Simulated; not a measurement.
# Dopants and impurities in AlN

Foreign atoms in AlN (P6₃mc): Ba on an Al site (Ba_Al); Y on an Al site (Y_Al); Na on an Al site (Na_Al); Zn on an Al site (Zn_Al); Sb on an Al site (Sb_Al); Mn on an Al site (Mn_Al). All were run with r²SCAN. Each line is the lowest formation energy of one defect, its slope the charge, its dots the transition levels. Chemical potentials are those of the pure elements.

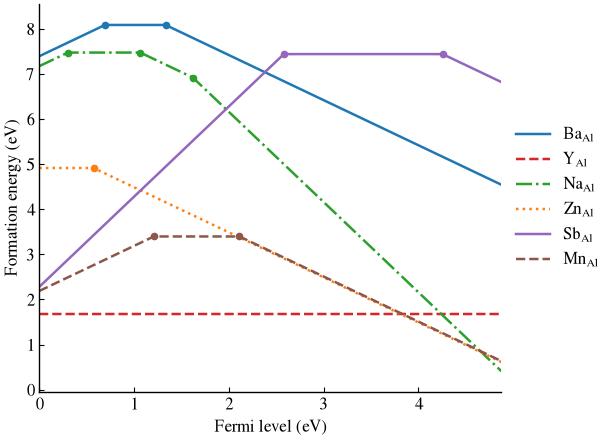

Zn_Al is an acceptor with its level in the gap, 0.57 eV above the valence edge. Ba_Al, Na_Al, Sb_Al and Mn_Al can act either way, depending on the Fermi level.

| defect | charge states | transition levels above the valence edge (eV) |
| --- | --- | --- |
| Ba_Al | +1 to −1 | +1/0 at 0.69 and 0/−1 at 1.33 |
| Y_Al | 0 to −1 | none, 0 throughout |
| Na_Al | +1 to −2 | +1/0 at 0.30, 0/−1 at 1.07 and −1/−2 at 1.62 |
| Zn_Al | 0 to −1 | 0/−1 at 0.57 |
| Sb_Al | +2 to −1 | +2/0 at 2.58 and 0/−1 at 4.26 |
| Mn_Al | +1 to −1 | +1/0 at 1.21 and 0/−1 at 2.11 |

Charged states carry finite-size corrections of up to 1.67 eV. The gap is 4.88 eV in r²SCAN, as a rule still less than the measured one. Compounds of the foreign elements can set lower chemical potentials, which raises each defect's energy by an amount of its own and leaves its levels alone; so compare slopes and levels rather than heights.

Unless a measurement is named, the values are calculated.

Measured cost of this study's runs, whether or not they are used above, on shared hosts:

| run | level | formula | atoms | charge | k-mesh | cutoff | hardware | runs | wall time |
| --- | --- | --- | --- | --- | --- | --- | --- | --- | --- |
| relaxation of atoms | r2SCAN | various | 72 | -2 to +1 | 1×1×1 | 500 eV | 4 threads of Arm Neoverse V1 | 9 | 26 s to 4.8 min each |
| relaxation of atoms | r2SCAN, spin-polarised | various | 72 | -1 to +1 | 1×1×1 | 500 eV | 4 threads of Arm Neoverse V1 | 10 | 4 to 8.3 min each |
| relaxation of atoms and bands | r2SCAN | AlN | 8 | 0 | 3×3×1 | 500 eV | 4 threads of Arm Neoverse V1 | 4 | 11 to 12 s each |
| SCF, from a saved state | r2SCAN | various | 72 | -2 to +1 | 2×2×2 | 500 eV | 4 threads of Arm Neoverse V1 | 13 | 67 s to 1.8 min each |
| SCF, from a saved state | r2SCAN, spin-polarised | BaAl35N36; Al35ZnN36 | 72 | 0 | 2×2×2 | 500 eV | 4 threads of Arm Neoverse V1 | 6 | 3.7 to 4.2 min each |
| SCF and fields at the nuclei, from a saved state | r2SCAN, spin-polarised | various | 72 | -1 to +1 | 2×2×2 | 500 eV | 4 threads of Arm Neoverse V1 | 10 | 3.3 to 4.6 min each |
| SCF and bands | r2SCAN | AlN | 8 | 0 | 6×6×2 | 500 eV | 4 threads of Arm Neoverse V1 | 4 | 7.3 to 7.8 s each |
| place-levels (post-processing) | r2SCAN | various | 72 | 0 | – | – | 4 threads of Arm Neoverse V1 | 4 | 0.38 to 0.75 s each |
| cell relaxation | r2SCAN | AlN | 4 | 0 | 10×10×6 | 500 eV | 4 threads of Arm Neoverse V1 | 1 | 6.7 s |
| SCF | r2SCAN | AlN | 4 to 72 | 0 | 1×1×1 to 10×10×6 | 500 eV | 4 threads of Arm Neoverse V1 | 2 | 1.6 to 10 s each |
| relaxation of atoms | r2SCAN, spin-polarised | Al35SbN36 | 72 | -1 to +1 | 1×1×1 | 500 eV | 4 threads of Intel Xeon Platinum 8488C (Sapphire Rapids) | 2 | 3.6 to 4.2 min each |
| relaxation of atoms | r2SCAN | Al35SbN36 | 72 | 0 to +2 | 1×1×1 | 500 eV | 4 threads of Intel Xeon Platinum 8488C (Sapphire Rapids) | 2 | 44 to 91 s each |
| relaxation of atoms and bands | r2SCAN | AlN | 8 | 0 | 3×3×1 | 500 eV | 4 threads of Intel Xeon Platinum 8488C (Sapphire Rapids) | 1 | 6.9 s |
| SCF and fields at the nuclei, from a saved state | r2SCAN, spin-polarised | Al35SbN36 | 72 | -1 to +1 | 2×2×2 | 500 eV | 4 threads of Intel Xeon Platinum 8488C (Sapphire Rapids) | 2 | 99 s to 2.1 min each |
| SCF, from a saved state | r2SCAN | Al35SbN36 | 72 | 0 to +2 | 2×2×2 | 500 eV | 4 threads of Intel Xeon Platinum 8488C (Sapphire Rapids) | 5 | 35 to 40 s each |
| SCF and bands | r2SCAN | AlN | 8 | 0 | 6×6×2 | 500 eV | 4 threads of Intel Xeon Platinum 8488C (Sapphire Rapids) | 1 | 4.3 s |
| place-levels (post-processing) | r2SCAN | Al35SbN36 | 72 | 0 | – | – | 4 threads of Intel Xeon Platinum 8488C (Sapphire Rapids) | 1 | 0.46 s |
| relaxation of atoms | r2SCAN | MnAl35N36 | 72 | -2 to 0 | 1×1×1 | 500 eV | 8 threads of AMD EPYC 9B45 (Zen 5) | 2 | 19 to 38 s each |
| relaxation of atoms | r2SCAN, spin-polarised | MnAl35N36 | 72 | -2 to +1 | 1×1×1 | 500 eV | 8 threads of AMD EPYC 9B45 (Zen 5) | 9 | 29 to 99 s each |
| relaxation of atoms and bands | r2SCAN | AlN | 8 | 0 | 3×3×1 | 500 eV | 8 threads of AMD EPYC 9B45 (Zen 5) | 1 | 2.1 s |
| SCF, from a saved state | r2SCAN | MnAl35N36 | 72 | -2 to 0 | 2×2×2 | 500 eV | 8 threads of AMD EPYC 9B45 (Zen 5) | 10 | 11 to 15 s each |
| SCF and fields at the nuclei, from a saved state | r2SCAN, spin-polarised | MnAl35N36 | 72 | -2 to +1 | 2×2×2 | 500 eV | 8 threads of AMD EPYC 9B45 (Zen 5) | 9 | 35 to 76 s each |
| SCF and bands | r2SCAN | AlN | 8 | 0 | 6×6×2 | 500 eV | 8 threads of AMD EPYC 9B45 (Zen 5) | 1 | 1.4 s |
| place-levels (post-processing) | r2SCAN | MnAl35N36 | 72 | 0 | – | – | 8 threads of AMD EPYC 9B45 (Zen 5) | 1 | 0.8 s |

Each time is that of one step. Some steps read the files of earlier runs, which need not all be listed here.
